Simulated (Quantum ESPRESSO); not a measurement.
# Angle-resolved view of monolayer ScCl, part 3 of 12

Aim: the bands that angle-resolved photoemission would see on monolayer ScCl, and the vacuum level.

Quantum ESPRESSO 7.5; DFT, PBEsol, plane waves, ultrasoft GBRV pseudopotentials, scalar-relativistic.

So far. Step 2 (The crystal that the slab is cut from): The run ends at a pressure of -1.74 GPa, with forces up to 0.42 eV/Å.

## Step 4: Self-consistent run

The self-consistent run comes first.

scf.in

```
&control
  calculation = 'scf'
  prefix = 'pes'
  outdir = './tmp'
  pseudo_dir = './pp'
  tprnfor = .true.
/
&system
  ibrav = 0
  nat = 4
  ntyp = 2
  ecutwfc = 40.0
  ecutrho = 200.0
  occupations = 'smearing'
  nbnd = 26
  smearing = 'fd'
  degauss = 0.00147
/
&electrons
  conv_thr = 2.4e-08
  mixing_beta = 0.3
  electron_maxstep = 120
  mixing_mode = 'local-TF'
/
ATOMIC_SPECIES
Cl 35.4500 cl_pbesol_v1.4.uspp.F.UPF
Sc 44.9559 sc_pbesol_v1.uspp.F.UPF
CELL_PARAMETERS angstrom
 3.410542070 -0.000000000 0.000000000
 -1.705271030 2.953616070 0.000000000
 0.000000000 0.000000000 20.801412000
ATOMIC_POSITIONS crystal
Cl 0.333333330 0.666666670 0.637099900
Sc 0.000000000 0.000000000 0.560257410
Sc 0.666666670 0.333333330 0.439742590
Cl 0.333333330 0.666666670 0.362900100
K_POINTS automatic
12 12 1 0 0 0
```

Launch:

```sh
$ OMP_NUM_THREADS=1 mpirun -n 4 pw.x -nk 4 -in scf.in > scf.out
```

Output:

```text
[banner, memory and clock lines left out]
Program PWSCF v.7.5 starts

          URL

     Message from routine setup:
     using ibrav=0 with symmetry is DISCOURAGED, use correct ibrav instead

     G-vector sticks info

     bravais-lattice index     =            0
     lattice parameter (alat)  =       6.4450  a.u.
     unit-cell volume          =    1414.0569 (a.u.)^3
     number of atoms/cell      =            4
     number of atomic types    =            2
     number of electrons       =        36.00
     number of Kohn-Sham states=           26
     kinetic-energy cutoff     =      40.0000  Ry
     charge density cutoff     =     200.0000  Ry
     scf convergence threshold =      2.4E-08
     mixing beta               =       0.3000
     number of iterations used =            8  local-TF  mixing
     Exchange-correlation= SLA  PW   PSX  PSC
                           (   1   4  10   8   0   0   0)

     celldm(1)=   6.444990  celldm(2)=   0.000000  celldm(3)=   0.000000
     celldm(4)=   0.000000  celldm(5)=   0.000000  celldm(6)=   0.000000

     crystal axes: (cart. coord. in units of alat)
               a(1) = (   1.000000  -0.000000   0.000000 )
               a(2) = (  -0.500000   0.866025   0.000000 )
               a(3) = (   0.000000   0.000000   6.099151 )

     reciprocal axes: (cart. coord. in units 2 pi/alat)
               b(1) = (  1.000000  0.577350 -0.000000 )
               b(2) = (  0.000000  1.154701 -0.000000 )
               b(3) = ( -0.000000 -0.000000  0.163957 )

     PseudoPot. # 1 for Cl read from file:
     ./pp/cl_pbesol_v1.4.uspp.F.UPF
     Pseudo is Ultrasoft + core correction, Zval =  7.0
     Generated by new atomic code, or converted to UPF format
     Using radial grid of  909 points,  6 beta functions with:
                l(1) =   0
                l(2) =   0
                l(3) =   1
                l(4) =   1
                l(5) =   2
                l(6) =   2
     Q(r) pseudized with  8 coefficients,  rinner =    1.300   1.300   1.300
                                                       1.300   1.300

     PseudoPot. # 2 for Sc read from file:
     ./pp/sc_pbesol_v1.uspp.F.UPF
     Pseudo is Ultrasoft + core correction, Zval = 11.0
     Generated by new atomic code, or converted to UPF format
     Using radial grid of  849 points,  6 beta functions with:
                l(1) =   0
                l(2) =   0
                l(3) =   1
                l(4) =   1
                l(5) =   2
                l(6) =   2
     Q(r) pseudized with  6 coefficients,  rinner =    1.200   1.200   1.200
                                                       1.200   1.200

     atomic species   valence    mass     pseudopotential
     Cl                7.00    35.45000     Cl( 1.00)
     Sc               11.00    44.95590     Sc( 1.00)

     12 Sym. Ops., with inversion, found ( 6 have fractional translation)

   Cartesian axes

     site n.     atom                  positions (alat units)
         1        Cl     tau(   1) = (  -0.0000000   0.5773503   3.8857687  )
         2        Sc     tau(   2) = (   0.0000000   0.0000000   3.4170947  )
         3        Sc     tau(   3) = (   0.5000000   0.2886751   2.6820566  )
         4        Cl     tau(   4) = (  -0.0000000   0.5773503   2.2133826  )

     number of k points=    19  Fermi-Dirac smearing, width (Ry)=  0.0015
                       cart. coord. in units 2pi/alat
        k(    1) = (   0.0000000   0.0000000   0.0000000), wk =   0.0138889
        k(    2) = (   0.0000000   0.0962250   0.0000000), wk =   0.0833333
        k(    3) = (   0.0000000   0.1924501   0.0000000), wk =   0.0833333
        k(    4) = (   0.0000000   0.2886751   0.0000000), wk =   0.0833333
        k(    5) = (   0.0000000   0.3849002   0.0000000), wk =   0.0833333
        k(    6) = (   0.0000000   0.4811252   0.0000000), wk =   0.0833333
        k(    7) = (   0.0000000  -0.5773503   0.0000000), wk =   0.0416667
        k(    8) = (   0.0833333   0.1443376   0.0000000), wk =   0.0833333
        k(    9) = (   0.0833333   0.2405626   0.0000000), wk =   0.1666667
        k(   10) = (   0.0833333   0.3367877   0.0000000), wk =   0.1666667
        k(   11) = (   0.0833333   0.4330127   0.0000000), wk =   0.1666667
        k(   12) = (   0.0833333   0.5292377   0.0000000), wk =   0.1666667
        k(   13) = (   0.1666667   0.2886751   0.0000000), wk =   0.0833333
        k(   14) = (   0.1666667   0.3849002   0.0000000), wk =   0.1666667
        k(   15) = (   0.1666667   0.4811252   0.0000000), wk =   0.1666667
        k(   16) = (   0.1666667   0.5773503   0.0000000), wk =   0.0833333
        k(   17) = (   0.2500000   0.4330127   0.0000000), wk =   0.0833333
        k(   18) = (   0.2500000   0.5292377   0.0000000), wk =   0.1666667
        k(   19) = (   0.3333333   0.5773503   0.0000000), wk =   0.0277778

     Dense  grid:    67707 G-vectors     FFT dimensions: (  30,  30, 180)

     Smooth grid:    48129 G-vectors     FFT dimensions: (  27,  27, 160)

     Check: negative core charge=   -0.000002

     Initial potential from superposition of free atoms

     starting charge      35.9955, renormalised to      36.0000

     negative rho (up, down):  2.909E-02 0.000E+00
     Starting wfcs are   34 randomized atomic wfcs

     per-process dynamical memory:    57.9 Mb

     Self-consistent Calculation

     iteration #  1     ecut=    40.00 Ry     beta= 0.30
     Davidson diagonalization with overlap
     ethr =  1.00E-02,  avg # of iterations =  2.0

     Threshold (ethr) on eigenvalues was too large:
     Diagonalizing with lowered threshold

     Davidson diagonalization with overlap
     ethr =  4.45E-04,  avg # of iterations =  2.9

     negative rho (up, down):  2.859E-02 0.000E+00

     total energy              =    -255.34764061 Ry
     estimated scf accuracy    <       0.20731943 Ry

     iteration #  2     ecut=    40.00 Ry     beta= 0.30
     Davidson diagonalization with overlap
     ethr =  5.76E-04,  avg # of iterations =  1.0

     negative rho (up, down):  2.937E-02 0.000E+00

     total energy              =    -255.28629274 Ry
     estimated scf accuracy    <       0.16370057 Ry

     iteration #  3     ecut=    40.00 Ry     beta= 0.30
     Davidson diagonalization with overlap
     ethr =  4.55E-04,  avg # of iterations =  3.2

     negative rho (up, down):  2.864E-02 0.000E+00

     total energy              =    -255.31219959 Ry
     estimated scf accuracy    <       0.02914931 Ry

     iteration #  4     ecut=    40.00 Ry     beta= 0.30
     Davidson diagonalization with overlap
[...]
estimated scf accuracy    <       0.00390545 Ry

     iteration #  6     ecut=    40.00 Ry     beta= 0.30
     Davidson diagonalization with overlap
     ethr =  1.08E-05,  avg # of iterations =  4.3

     negative rho (up, down):  2.882E-02 0.000E+00

     total energy              =    -255.31299887 Ry
     estimated scf accuracy    <       0.00332429 Ry

     iteration #  7     ecut=    40.00 Ry     beta= 0.30
     Davidson diagonalization with overlap
     ethr =  9.23E-06,  avg # of iterations =  2.0

     negative rho (up, down):  2.831E-02 0.000E+00

     total energy              =    -255.31291751 Ry
     estimated scf accuracy    <       0.00127243 Ry

     iteration #  8     ecut=    40.00 Ry     beta= 0.30
     Davidson diagonalization with overlap
     ethr =  3.53E-06,  avg # of iterations =  3.7

     negative rho (up, down):  3.408E-02 0.000E+00

     total energy              =    -255.31302706 Ry
     estimated scf accuracy    <       0.00078846 Ry

     iteration #  9     ecut=    40.00 Ry     beta= 0.30
     Davidson diagonalization with overlap
     ethr =  2.19E-06,  avg # of iterations =  3.4

     negative rho (up, down):  3.092E-02 0.000E+00

     total energy              =    -255.31309963 Ry
     estimated scf accuracy    <       0.00014496 Ry

     iteration # 10     ecut=    40.00 Ry     beta= 0.30
     Davidson diagonalization with overlap
     ethr =  4.03E-07,  avg # of iterations =  2.4

     negative rho (up, down):  3.031E-02 0.000E+00

     total energy              =    -255.31311268 Ry
     estimated scf accuracy    <       0.00008277 Ry

     iteration # 11     ecut=    40.00 Ry     beta= 0.30
     Davidson diagonalization with overlap
     ethr =  2.30E-07,  avg # of iterations =  2.0

     negative rho (up, down):  2.921E-02 0.000E+00

     total energy              =    -255.31312429 Ry
     estimated scf accuracy    <       0.00001458 Ry

     iteration # 12     ecut=    40.00 Ry     beta= 0.30
     Davidson diagonalization with overlap
     ethr =  4.05E-08,  avg # of iterations =  3.1

     negative rho (up, down):  2.921E-02 0.000E+00

     total energy              =    -255.31312586 Ry
     estimated scf accuracy    <       0.00000410 Ry

     iteration # 13     ecut=    40.00 Ry     beta= 0.30
     Davidson diagonalization with overlap
     ethr =  1.14E-08,  avg # of iterations =  2.1

     negative rho (up, down):  2.921E-02 0.000E+00

     total energy              =    -255.31312645 Ry
     estimated scf accuracy    <       0.00000029 Ry

     iteration # 14     ecut=    40.00 Ry     beta= 0.30
     Davidson diagonalization with overlap
     ethr =  8.12E-10,  avg # of iterations =  5.1

     negative rho (up, down):  2.920E-02 0.000E+00

     total energy              =    -255.31312664 Ry
     estimated scf accuracy    <       0.00000012 Ry

     iteration # 15     ecut=    40.00 Ry     beta= 0.30
     Davidson diagonalization with overlap
     ethr =  3.34E-10,  avg # of iterations =  2.1

     negative rho (up, down):  2.920E-02 0.000E+00

     End of self-consistent calculation

          k = 0.0000 0.0000 0.0000 (  6091 PWs)   bands (ev):

   -48.5577 -48.5191 -27.4113 -27.1944 -27.1900 -27.1900 -27.1499 -27.1499
   -16.2075 -16.1897  -5.2578  -4.9461  -3.0605  -3.0605  -3.0297  -3.0297
    -1.1425   0.8495   2.2844   2.2844   2.3813   2.8335   2.8335   3.1070
     3.1070   4.0899

          k = 0.0000 0.0962 0.0000 (  6075 PWs)   bands (ev):

   -48.5554 -48.5180 -27.4049 -27.2267 -27.1945 -27.1740 -27.1649 -27.1524
   -16.1711 -16.1555  -5.1831  -4.8939  -3.3013  -3.2809  -3.0995  -3.0682
    -1.0467   0.8558   2.1096   2.3042   2.4355   2.7928   2.8910   3.1056
     3.1978   3.9989

          k = 0.0000 0.1925 0.0000 (  6087 PWs)   bands (ev):

   -48.5491 -48.5151 -27.3880 -27.2761 -27.2103 -27.2066 -27.1641 -27.1594
   -16.0703 -16.0598  -4.9810  -4.7560  -3.9107  -3.8276  -3.2035  -3.1731
    -0.8707   0.8372   1.7439   2.3988   2.4101   2.8342   3.0639   3.2149
     3.4100   4.0606

          k = 0.0000 0.2887 0.0000 (  6075 PWs)   bands (ev):

   -48.5401 -48.5114 -27.3702 -27.3338 -27.2611 -27.2228 -27.1694 -27.1648
   -15.9290 -15.9236  -4.7187  -4.6306  -4.5889  -4.4259  -3.3405  -3.3141
    -0.6696   0.7738   1.3544   2.2071   2.5809   3.1216   3.3438   3.4752
     3.6578   4.3460

          k = 0.0000 0.3849 0.0000 (  6049 PWs)   bands (ev):

   -48.5305 -48.5083 -27.3898 -27.3780 -27.2789 -27.2386 -27.1797 -27.1730
   -15.7835 -15.7795  -5.1776  -5.1144  -4.4635  -4.3707  -3.4734  -3.4505
    -0.3893   0.6844   1.0367   1.9925   2.7809   3.5586   3.6847   3.8534
     3.9132   4.4442

          k = 0.0000 0.4811 0.0000 (  6030 PWs)   bands (ev):

   -48.5227 -48.5069 -27.4278 -27.4099 -27.2596 -27.2500 -27.1873 -27.1873
[...]
4.2469   4.5081

          k = 0.0000-0.5774 0.0000 (  6006 PWs)   bands (ev):

[...]
4.4363   4.5301

          k = 0.0833 0.1443 0.0000 (  6091 PWs)   bands (ev):

[...]
3.3174   4.1379

          k = 0.0833 0.2406 0.0000 (  6084 PWs)   bands (ev):

[...]
3.5771   4.1726

          k = 0.0833 0.3368 0.0000 (  6066 PWs)   bands (ev):

[...]
3.9238   4.2951

          k = 0.0833 0.4330 0.0000 (  6022 PWs)   bands (ev):

[...]
4.2179   4.4530

          k = 0.0833 0.5292 0.0000 (  6012 PWs)   bands (ev):

[...]
4.3695   4.5533

          k = 0.1667 0.2887 0.0000 (  6053 PWs)   bands (ev):

[...]
3.9388   4.1822

          k = 0.1667 0.3849 0.0000 (  6032 PWs)   bands (ev):

[...]
4.2357   4.3844

          k = 0.1667 0.4811 0.0000 (  6017 PWs)   bands (ev):

[...]
4.3553   4.5928

          k = 0.1667 0.5774 0.0000 (  6004 PWs)   bands (ev):

[...]
4.2982   4.6706

          k = 0.2500 0.4330 0.0000 (  6004 PWs)   bands (ev):

[...]
-15.6322 -15.6320  -5.2649  -5.2397  -4.2749  -4.2656  -4.2405  -4.1603
     0.0582   0.7609   0.8081   2.7894   2.8414   3.0552   3.5709   4.3277
     4.3406   4.6182

          k = 0.2500 0.5292 0.0000 (  6027 PWs)   bands (ev):

   -48.5141 -48.5075 -27.4013 -27.3784 -27.3359 -27.2801 -27.2129 -27.1884
   -15.5761 -15.5752  -5.2848  -5.2819  -4.5242  -4.4979  -4.1785  -4.1403
     0.3188   0.7022   0.7606   2.7344   2.9861   3.3755   3.7974   4.0943
     4.2291   4.8435

          k = 0.3333 0.5774 0.0000 (  6024 PWs)   bands (ev):

   -48.5100 -48.5100 -27.3860 -27.3609 -27.3609 -27.3055 -27.1998 -27.1998
   -15.5559 -15.5542  -5.1077  -5.1077  -4.8126  -4.8125  -4.1591  -4.1193
     0.4020   0.7363   0.7363   3.0510   3.0510   3.2823   3.8295   3.8295
     4.1382   5.0097

     the Fermi energy is     0.7761 ev

!    total energy              =    -255.31312666 Ry
     estimated scf accuracy    <          8.7E-09 Ry
     smearing contrib. (-TS)   =      -0.00117806 Ry
     internal energy E=F+TS    =    -255.31194860 Ry

     The total energy is F=E-TS. E is the sum of the following terms:
     one-electron contribution =   -1342.91689524 Ry
     hartree contribution      =     672.04947783 Ry
     xc contribution           =     -45.21900605 Ry
     ewald contribution        =     460.77447485 Ry

     convergence has been achieved in  15 iterations

     negative rho (up, down):  2.920E-02 0.000E+00

     Forces acting on atoms (cartesian axes, Ry/au):

     atom    1 type  1   force =    -0.00000000    0.00000000    0.00355346
     atom    2 type  2   force =     0.00000000   -0.00000000    0.00110071
     atom    3 type  2   force =     0.00000000    0.00000000   -0.00110071
     atom    4 type  1   force =    -0.00000000   -0.00000000   -0.00355346

     Total force =     0.005261     Total SCF correction =     0.000344

     XML data file, charge density, pseudopotentials, collected wavefunctions

                                        0.00s GPU  (     321 calls)
```

The job ended after 23 s (4 MPI ranks of Intel Xeon 6975P-C (Granite Rapids), shared host).

Numbers from this step:

```
free energy  : -3473.7121 eV
Fermi energy : 0.7761 eV
```

## Step 5: Planar potential and vacuum level

pp.x writes the bare plus Hartree potential and average.x takes its planar mean, whose flat part in the vacuum is the vacuum level.

pp.in

```
&inputpp
  prefix = 'pes'
  outdir = './tmp'
  filplot = 'v.dat'
  plot_num = 11
/
```

average.in

```
1
v.dat
1.0
400
3
3.779
```

Launch:

```sh
$ OMP_NUM_THREADS=1 pp.x -in pp.in > pp.out
$ OMP_NUM_THREADS=1 average.x < average.in > average.out
```

Output:

```text
[banner, memory and clock lines left out]
Program POST-PROC v.7.5 starts

          URL

     ./tmp/pes.save/

     IMPORTANT: XC functional enforced from input :
     Exchange-correlation= PBESOL
                           (   1   4  10   8   0   0   0)
     Any further DFT definition will be discarded
     Please, verify this is what you really want

     G-vector sticks info

     Check: negative core charge=   -0.000002

     negative rho (up, down):  2.920E-02 0.000E+00

     Calling punch_plot, plot_num =  11
     Writing data to file  v.dat
     Message from routine chdens:
     namelist plot not found or invalid, exiting
```

Wall time 3.2 s (1 MPI rank).

This step gave:

```
work function, upper face : 4.486 eV
work function, lower face : 4.486 eV
```

The planar mean, electrostatic potential oscillates, so the rows of the table below give means over windows of 2 Å about each position, cut where the curve ends. Its maxima inside the range that stand out by 2 % of the span (Å: eV): 8.3: -4.41, 10.4: 1.14, 12.5: -4.41. Its minima: 7.6: -14.4, 9.2: -11.8, 11.6: -11.8, 13.2: -14.4.

From the Fermi level. The planar mean, electrostatic potential by z; means over each step:

```
z (Å)  planar mean, electrostatic potential (eV)
    0                                       4.49
    2                                       4.49
    4                                       4.48
    6                                       3.47
    8                                      -8.70
   10                                      -3.97
   12                                      -8.11
   14                                      -2.58
   16                                       4.47
   18                                       4.49
   20                                       4.49
```

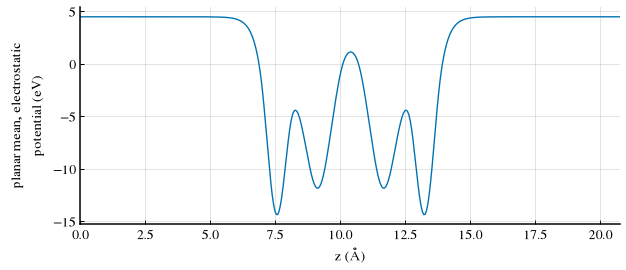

Planar mean, electrostatic potential against z.

[end of part 3 of 12]

[Logs are printed without paths, hosts, clocks, repeated set-up lines and the standing remarks that a program may print on its own settings, such as how far it seeks lower states.]

[Hosts, paths, dates, database ids (printed as entryN), source tags and the programs' standing remarks are cut or masked in the printed files.]

[Maps of the electrostatic potential energy from the unnamed code leave out the sawtooth potential of an applied field or a dipole correction, so their vacuum need not be flat; work functions include it.]
